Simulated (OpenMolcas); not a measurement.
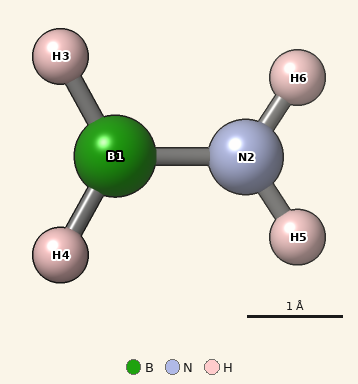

The input geometry (ball-and-stick view, seen on its broad side; atoms are numbered from 1 in the order of the input). Bond lengths as drawn: B–H 1.20 Å, B–N 1.38 Å and H–N 1.01 Å.

## Energy and gradient calculation of BNH₄ (part 1 of 4)

The run: energy and gradient calculation of BNH₄, SMILES BN. Method and program: KT3/6-311G, UKS (OpenMolcas 26.06).

The geometry comes from this level: PBE0-D4/def2-TZVP.

**The input**
```
* BH4N Kohn-Sham DFT

&GATEWAY
 BASLIB
 $CurrDir
 COORD
 6
 angstrom
 B       -0.128200      -0.679600      -0.025600
 N        0.146100       0.677400       0.010800
 H        0.225800      -1.368000       0.887500
 H       -0.712000      -1.128700      -0.969200
 H       -0.121600       1.313700      -0.720800
 H        0.632000       1.121400       0.771300
 BASIS
 6-311G
 GROUP
 NoSym
 RICD

&SEWARD
 GRIDINPUT
 Grid=SG1Grid
 End of Grid

&SCF
 UHF
 KSDFT
 KT3
 ITERATIONS
 30
 SCRAMBLE
 0.1
 PRORBITALS
 1

&ALASKA
```

Launched with:
```bash
export MOLCAS_MEM=1860
pymolcas job.inp > job.log
```

**What the program printed**
```
--- Start Module: gateway ---

                                              &GATEWAY

                       available to each process: 1.9 GB of memory, 1 thread

 Basis Set     1 Label: B.6-311G
 Basis set is read from library:.
 basistype.tbl is not found

 Basis Set     2 Label: N.6-311G
 Basis set is read from library:.
 basistype.tbl is not found

 Basis Set     3 Label: H.6-311G
 Basis set is read from library:.
 basistype.tbl is not found

++    Symmetry information:
      ---------------------

                    Character Table for C1

                             E
                    a        1  x, y, xy, Rz, z, xz, Ry, yz, Rx, I
--

++    Basis set information:
      ----------------------

      Basis set label: B.6-311G.........

      Electronic valence basis set:
      ------------------
      Associated Effective Charge   5.000000 au
      Associated Actual Charge      5.000000 au
      Nuclear Model: Point charge

      Shell  nPrim  nBasis  Cartesian Spherical Contaminant
         s      11       4        X
         p       5       3        X

      Basis set label: N.6-311G.........

      Electronic valence basis set:
      ------------------
      Associated Effective Charge   7.000000 au
      Associated Actual Charge      7.000000 au
      Nuclear Model: Point charge

      Shell  nPrim  nBasis  Cartesian Spherical Contaminant
         s      11       4        X
         p       5       3        X

      Basis set label: H.6-311G.........

      Electronic valence basis set:
      ------------------
      Associated Effective Charge   1.000000 au
      Associated Actual Charge      1.000000 au
      Nuclear Model: Point charge

      Shell  nPrim  nBasis  Cartesian Spherical Contaminant
         s       5       3        X
--

++    Molecular structure info:
      -------------------------

                    ************************************************
                    **** Cartesian Coordinates / bohr, angstrom ****
                    ************************************************

     Center  Label                x              y              z                     x              y              z
        1      B1              -0.242263      -1.284258      -0.048377             -0.128200      -0.679600      -0.025600
        2      N2               0.276089       1.280100       0.020409              0.146100       0.677400       0.010800
        3      H3               0.426700      -2.585145       1.677132              0.225800      -1.368000       0.887500
        4      H4              -1.345485      -2.132934      -1.831523             -0.712000      -1.128700      -0.969200
        5      H5              -0.229791       2.482533      -1.362115             -0.121600       1.313700      -0.720800
        6      H6               1.194307       2.119139       1.457546              0.632000       1.121400       0.771300

                    ***************************************
                    *    InterNuclear Distances / bohr    *
                    ***************************************

               1 B1            2 N2            3 H3            4 H4            5 H5            6 H6
    1 B1       0.000000
    2 N2       2.617127        0.000000
    3 H3       2.262123        4.208033        0.000000
    4 H4       2.262069        4.208082        3.956740        0.000000
    5 H5       3.989333        1.900824        5.945533        4.771546        0.000000
    6 H6       3.989316        1.900650        4.771554        5.945472        3.179716        0.000000

                    *******************************************
                    *    InterNuclear Distances / angstrom    *
                    *******************************************

               1 B1            2 N2            3 H3            4 H4            5 H5            6 H6
    1 B1       0.000000
    2 N2       1.384924        0.000000
    3 H3       1.197064        2.226795        0.000000
    4 H4       1.197036        2.226821        2.093817        0.000000
    5 H5       2.111064        1.005873        3.146241        2.524994        0.000000
    6 H6       2.111055        1.005781        2.524998        3.146208        1.682633        0.000000

                    **************************************
                    *    Valence Bond Angles / degree    *
                    **************************************
                          Atom centers                 Phi
                      2 N2       1 B1       3 H3       119.00
                      2 N2       1 B1       4 H4       119.01
                      3 H3       1 B1       4 H4       121.99
                      1 B1       2 N2       5 H5       123.23
                      1 B1       2 N2       6 H6       123.24
                      5 H5       2 N2       6 H6       113.53

           ***************************************************************
           *              Valence Dihedral Angles / degree               *
           ***************************************************************
                    Atom centers                       Phi1     Phi2     Theta
           3 H3       1 B1       2 N2       5 H5        119.00   123.23   180.00
           3 H3       1 B1       2 N2       6 H6        119.00   123.24    -0.01
           4 H4       1 B1       2 N2       5 H5        119.01   123.23     0.01
           4 H4       1 B1       2 N2       6 H6        119.01   123.24   180.00
--

            Nuclear Potential Energy             32.31609304 au

--- Stop Module: gateway /rc=_RC_ALL_IS_WELL_ ---

--- Start Module: seward ---

                                              &SEWARD

                       available to each process: 1.9 GB of memory, 1 thread

               SEWARD will generate:
                  Multipole Moment integrals up to order  2
                  Kinetic Energy integrals
                  Nuclear Attraction integrals (point charge)
                  One-Electron Hamiltonian integrals
                  Velocity integrals
                  Orbital angular momentum around (  0.0429   0.1263  -0.0105 )
                  Velocity quadrupole around (  0.0429   0.1263  -0.0105 )
                  RI decomposed two-electron repulsion integrals stored Cholesky style
                   - acCD auxiliary basis
                   - CD Threshold:   1.00E-04

                   Integrals are discarded if absolute value <: 1.00E-14
                   Integral cutoff threshold is set to       <: 1.00E-16

            Nuclear Potential Energy             32.31609304 au

      Basis set specifications :
      Symmetry species         a
      Basis functions           38

--- Stop Module: seward /rc=_RC_ALL_IS_WELL_ ---

--- Start Module: scf ---

                                                &SCF

                       available to each process: 1.9 GB of memory, 1 thread

++    Input section:
      --------------

      Header of the integral files:

      Cartesian coordinates in angstrom:
      -----------------------------------------------------
      No.  Label        X            Y            Z
      -----------------------------------------------------
       1   B1        -0.12820000  -0.67960000  -0.02560000
       2   N2         0.14610000   0.67740000   0.01080000
       3   H3         0.22580000  -1.36800000   0.88750000
       4   H4        -0.71200000  -1.12870000  -0.96920000
       5   H5        -0.12160000   1.31370000  -0.72080000
       6   H6         0.63200000   1.12140000   0.77130000
      -----------------------------------------------------
      Nuclear repulsion energy =   32.31609304
--

++    Orbital specifications:
      -----------------------

      Symmetry species               1
                                     a
      Frozen orbitals                0
      Occupied orbitals alpha        8
      Occupied orbitals beta         8
      Secondary orbitals alpha      30
      Secondary orbitals beta       30
      Deleted orbitals               0
      Total number of orbitals      38
      Number of basis functions     38
--

      Molecular charge                           0.000

      Numerical integration parameters
      --------------------------------
      Radial quadrature type:                         MHL
      Size of radial grid:                            50
      Lebedev angular grid:                           23
      Angular grid pruned with the crowding factor:  1.00E+00
                                 and fading factor:  5.00E+00
      Screening threshold for integral computation:   1.00E-11
      Radial quadrature accuracy:                     1.00E-25
      Maximum batch size:                             128
      AO values are stored on disk
      The same grid will be used for all iterations.

      DFT functional specifications
      -----------------------------
      Using Libxc version: 6.2.2
      Please cite the following reference:
      S. Lehtola, C. Steigemann, M. J.T. Oliveira, and M. A.L. Marques.,  SoftwareX 7, 1–5 (2018) doi:10.1016/j.softx.2017.11.002

      * Keal and Tozer, version 3

++    Optimization specifications:
      ----------------------------

      SCF Algorithm: LK-RI/DF USCF
      LK screening threshold:                     4.50E-02
      Local-Exchange (LK) algorithm.
       - the density matrix is decomposed
      D(i)-D(i-1) density differences are used
      Number of density matrices in core                 5
      Maximum number of NDDO SCF iterations             30
      Maximum number of HF SCF iterations               30
      Threshold for SCF energy change             1.00E-09
      Threshold for density matrix                1.00E-04
      Threshold for Fock matrix                   1.50E-04
      Threshold for linear dependence             1.00E-09
      Threshold at which DIIS is turned on        1.50E-01
      Maximum depth in the DIIS procedure                5
      Maximum depth in the BFGS Hessian update          30
      Threshold at which QNR/C2DIIS is turned on  7.50E-02
      Threshold for Norm(delta) (QNR/C2DIIS)      1.00E-03
      All orbitals punched on: UHFORB
--

      Input vectors read from INPORB
      Orbital file label: *Guess orbitals
      Start orbitals are scrambled in order to introduce symmetry breaking

++ Convergence information
                               UHF KT3        iterations: Energy and convergence statistics

Iter     Tot. KT3        One-elec.       Two-elec.     Energy      Max Dij or  Max Fij      DNorm      TNorm      AccCon     Time
         Energy          Energy          Energy        Change      Delta Norm                                                in Sec.
   1   -83.132886365  -185.727557502    70.278578097   0.00E+00    6.88E-01*   3.04E-01*    3.06E+00   6.51E+01   None         0.
   2   -82.185471076  -183.111370662    68.609806546   9.47E-01*   3.52E-01*   1.57E-01*    1.28E+01   6.43E+01   EDIIS        0.
   3   -83.260891131  -188.270626924    72.693642753  -1.08E+00*   4.13E-01*   8.97E-02*    1.33E+00   6.62E+01   EDIIS        0.
   4   -83.254364610  -187.545622949    71.975165298   6.53E-03*   7.22E-02*   3.70E-02*    1.11E+00   6.59E+01   EDIIS        0.
   5   -83.335470364  -186.867974406    71.216411002  -8.11E-02*   6.88E-02*   1.98E-02*    2.58E-01   6.55E+01   c2DIIS       0.
   6   -83.334118188  -188.258972144    72.608760916   1.35E-03*   3.65E-01*   2.85E-02*    3.02E-01   6.62E+01   QNRc2DIIS    0.
   7   -83.319739708  -186.272941303    70.637108554   1.44E-02*   2.51E-01*   5.41E-02*    3.93E-01   6.53E+01   QNRc2DIIS    0.
   8   -83.340326240  -187.474028713    71.817609432  -2.06E-02*   4.37E-02*   7.45E-03*    2.43E-01   6.58E+01   QNRc2DIIS    0.
   9   -83.340850300  -187.523178027    71.866234687  -5.24E-04*   2.53E-03*   5.58E-04*    4.89E-02   6.58E+01   QNRc2DIIS    0.
  10   -83.340853029  -187.520127959    71.863181890  -2.73E-06*   2.66E-03*   3.12E-04*    4.28E-03   6.58E+01   QNRc2DIIS    0.
  11   -83.340854083  -187.517513534    71.860566411  -1.05E-06*   2.75E-04    2.90E-05     4.31E-03   6.58E+01   QNRc2DIIS    0.
  12   -83.340854093  -187.517390163    71.860443030  -9.74E-09*   1.46E-05    2.27E-06     4.34E-04   6.58E+01   QNRc2DIIS    0.
  13   -83.340854093  -187.517392504    71.860445371  -4.06E-11    1.11E-06    1.61E-07     2.07E-05   6.58E+01   QNRc2DIIS    0.

       Convergence after  13 Iterations
--

 *****************************************************************************************************************************
 *                                             SCF/KS-DFT Program, Final results                                             *
 *                                                       Final Results                                                       *
 *****************************************************************************************************************************

::    Total KS-DFT energy                             -83.3408540932
      One-electron energy                            -187.5173925043
      Two-electron energy                              71.8604453709
      Nuclear repulsion energy                         32.3160930402
      Kinetic energy (interpolated)                    83.5573609327
      Virial theorem                                    0.9974088837
      Total spin, S(S+1)                               -0.0000000000
      Total spin, S                                    -0.0000000000
      Max non-diagonal density matrix element           0.0000004468
      Max non-diagonal Fock matrix element              0.0000000351

      All orbitals with orbital energies smaller than  E(LUMO)+0.5 are printed

++    Molecular orbitals:
      -------------------

      Title: UKS-DFT orbitals (alpha)

      Molecular orbitals for symmetry species 1: a

          Orbital            1         2         3         4         5         6         7         8         9        10
          Energy          -14.2981   -6.6894   -0.8229   -0.4868   -0.4782   -0.3516   -0.2814   -0.2656   -0.0136    0.0135
          Occ. No.          1.0000    1.0000    1.0000    1.0000    1.0000    1.0000    1.0000    1.0000    0.0000    0.0000

        1 B1     1s         0.0000    0.6005   -0.0346    0.0924   -0.0001   -0.0450    0.0000    0.0000   -0.0000    0.0002
        2 B1     1s         0.0000    0.4342   -0.0485    0.1337   -0.0002   -0.0716    0.0000    0.0000   -0.0000   -0.0004
        3 B1     1s         0.0000    0.0057    0.1221   -0.3539    0.0005    0.2183   -0.0000   -0.0000    0.0000   -0.0095
        4 B1     1s         0.0004   -0.0035   -0.0261   -0.0999    0.0001    0.1632   -0.0000   -0.0000    0.0001   -0.4043
        5 B1     2px       -0.0000    0.0002    0.0106   -0.0120    0.0253   -0.0335   -0.0785    0.0921   -0.1781    0.0101
        6 B1     2px        0.0000   -0.0000    0.0092   -0.0063    0.0331   -0.0386   -0.1224    0.1241   -0.3188    0.0184
        7 B1     2px        0.0000    0.0002   -0.0023   -0.0025    0.0090   -0.0150   -0.0570    0.1015   -0.6000    0.0297
        8 B1     2py       -0.0000    0.0009    0.0524   -0.0595   -0.0064   -0.1657    0.0200   -0.0173    0.0335    0.0500
        9 B1     2py        0.0000   -0.0001    0.0454   -0.0312   -0.0084   -0.1908    0.0313   -0.0233    0.0599    0.0912
       10 B1     2py        0.0002    0.0008   -0.0112   -0.0127   -0.0023   -0.0740    0.0145   -0.0191    0.1127    0.1468
       11 B1     2pz       -0.0000    0.0000    0.0014   -0.0015    0.0500   -0.0045   -0.1554   -0.0488    0.0943    0.0013
       12 B1     2pz        0.0000   -0.0000    0.0012   -0.0008    0.0655   -0.0051   -0.2424   -0.0657    0.1687    0.0025
       13 B1     2pz        0.0000    0.0000   -0.0003   -0.0003    0.0177   -0.0020   -0.1127   -0.0537    0.3176    0.0040
       14 N2     1s         0.5733   -0.0001   -0.1166   -0.0006    0.0000    0.0233   -0.0000   -0.0000   -0.0000    0.0521
       15 N2     1s         0.4531   -0.0001   -0.1816   -0.0010    0.0000    0.0372   -0.0000   -0.0000   -0.0000    0.0824
       16 N2     1s         0.0037    0.0004    0.5295    0.0082   -0.0000   -0.1144    0.0000    0.0000    0.0000   -0.2242
       17 N2     1s        -0.0011   -0.0006    0.3742   -0.0009   -0.0000   -0.1428    0.0000    0.0000    0.0000   -1.1724
       18 N2     2px        0.0001   -0.0000    0.0021    0.0369    0.0933    0.0259    0.0226    0.2149    0.1307   -0.0165
       19 N2     2px       -0.0001   -0.0000    0.0046    0.0602    0.1535    0.0425    0.0358    0.3343    0.1811   -0.0228
       20 N2     2px        0.0001    0.0002    0.0019    0.0398    0.0931    0.0301    0.0272    0.3617    0.3851   -0.0686
       21 N2     2py        0.0006   -0.0001    0.0102    0.1820   -0.0241    0.1280   -0.0058   -0.0404   -0.0246   -0.0815
       22 N2     2py       -0.0003   -0.0002    0.0230    0.2968   -0.0396    0.2105   -0.0092   -0.0628   -0.0340   -0.1130
       23 N2     2py        0.0003    0.0008    0.0096    0.1962   -0.0240    0.1489   -0.0070   -0.0680   -0.0723   -0.3401
       24 N2     2pz        0.0000   -0.0000    0.0003    0.0051    0.1848    0.0034    0.0448   -0.1137   -0.0692   -0.0022
       25 N2     2pz       -0.0000   -0.0000    0.0006    0.0084    0.3040    0.0056    0.0711   -0.1769   -0.0958   -0.0030
       26 N2     2pz        0.0000    0.0000    0.0003    0.0055    0.1845    0.0040    0.0540   -0.1914   -0.2038   -0.0090
       27 H3     1s        -0.0000    0.0001    0.0072   -0.0606    0.0263    0.1210   -0.1564   -0.0000   -0.0000   -0.0103
       28 H3     1s        -0.0000   -0.0006    0.0053   -0.0720    0.0218    0.1733   -0.2230   -0.0000   -0.0000   -0.0255
       29 H3     1s        -0.0000    0.0015    0.0099   -0.0340    0.0140    0.0679   -0.1450   -0.0000   -0.0000    0.1945
       30 H4     1s        -0.0000    0.0001    0.0072   -0.0607   -0.0262    0.1210    0.1564    0.0000   -0.0000   -0.0103
       31 H4     1s        -0.0000   -0.0006    0.0053   -0.0720   -0.0216    0.1733    0.2229    0.0000   -0.0000   -0.0255
       32 H4     1s        -0.0000    0.0015    0.0099   -0.0341   -0.0139    0.0679    0.1450    0.0000   -0.0000    0.1947
       33 H5     1s         0.0000    0.0000    0.0998    0.0874   -0.1576    0.0452   -0.0598   -0.0000   -0.0000    0.0439
       34 H5     1s         0.0000   -0.0000    0.0620    0.0809   -0.1596    0.0551   -0.0840   -0.0000   -0.0000    0.1201
       35 H5     1s         0.0000   -0.0000    0.0041    0.0330   -0.0650    0.0423   -0.0590   -0.0000   -0.0000    0.8880
       36 H6     1s         0.0000    0.0000    0.0998    0.0879    0.1574    0.0452    0.0598    0.0000   -0.0000    0.0439
       37 H6     1s         0.0000   -0.0000    0.0620    0.0813    0.1593    0.0551    0.0840    0.0000   -0.0000    0.1201
       38 H6     1s         0.0000   -0.0000    0.0041    0.0332    0.0649    0.0423    0.0590    0.0000   -0.0000    0.8877
```

Cost: the OpenMolcas run behind this (6 atoms in its input) took 3.6 s (wall time) on one thread of Arm Neoverse V1. The host was shared with other jobs, which can slow a run.
